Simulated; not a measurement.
# Formation energy of O_i in Na₂CrO₄

An O interstitial, placed in a void with 9 neighbours (O_i) in Na₂CrO₄ (Cmcm), in a supercell of 56 atoms. The total energies were computed with r²SCAN, at geometries from PBEsol. Formation energies are given with chemical potentials of the pure elements. For O this is the O-rich limit, where the defect costs the least; other conditions shift all charge states alike. The solid line is the lowest formation energy, dotted lines continue each charge state, and the slope is the charge.

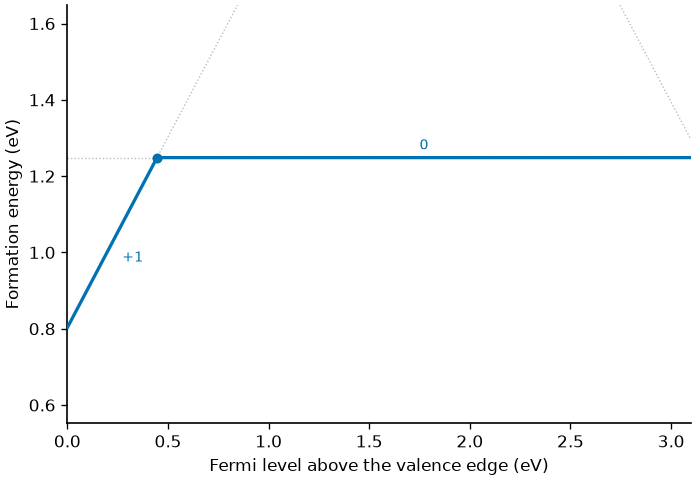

## Questions

1. Which charge state is the lowest with the Fermi level 2.5 eV above the valence edge, and what does the defect cost there?
2. Where is the level ε(+1/0)?
3. Does it act as a donor or an acceptor when the Fermi level is in the middle of the gap?

## Answers

1. 0, at 1.25 eV.
2. 0.45 eV above the valence edge, which is 2.65 eV below the conduction edge.
3. Neither: it is neutral there.

Charge states from +1 to −2 were run. In charge state −2 carriers would sit in a band of the host, so it is left out. Only this site was run; in some charge states another one may be lower. Charged states carry corrections for the periodic images and the potential's zero, of up to 0.37 eV. The gap is 3.10 eV in r²SCAN, as a rule still less than the measured one. The host's structure is taken as given; whether Na₂CrO₄ has it at room conditions isn't tested.

Wall times in the study that this comes from, which may hold more runs than are used here, all on 4 threads of Arm Neoverse V2, shared host:

| run | level | formula | atoms | charge | k-mesh | cutoff | wall time |
| --- | --- | --- | --- | --- | --- | --- | --- |
| SCF | r2SCAN | Na16Cr8O33 | 57 | -2 | 1×1×1 | 500 eV | 33 s |
| SCF | r2SCAN, spin-polarised | Na16Cr8O33 | 57 | -2 | 1×1×1 | 500 eV | 6.6 min |
| SCF | r2SCAN, spin-polarised | Na16Cr8O33 | 57 | -1 | 1×1×1 | 500 eV | 83 s |
| SCF | r2SCAN | Na16Cr8O33 | 57 | 0 | 1×1×1 | 500 eV | 30 s |
| SCF | r2SCAN, spin-polarised | Na16Cr8O33 | 57 | 0 | 1×1×1 | 500 eV | 83 s |
| SCF | r2SCAN, spin-polarised | Na16Cr8O33 | 57 | +1 | 1×1×1 | 500 eV | 88 s |
| SCF | r2SCAN | Na2CrO4 | 28 | 0 | 1×1×2 | 500 eV | 7 s |
| SCF and bands | r2SCAN | Na2CrO4 | 14 | 0 | 6×6×4 | 500 eV | 38 s |
| place-levels (post-processing) | r2SCAN | Na16Cr8O33 | 57 | 0 | – | – | 0.31 s |

Each time is that of one step. Some steps read the files of earlier runs, which need not all be listed here.
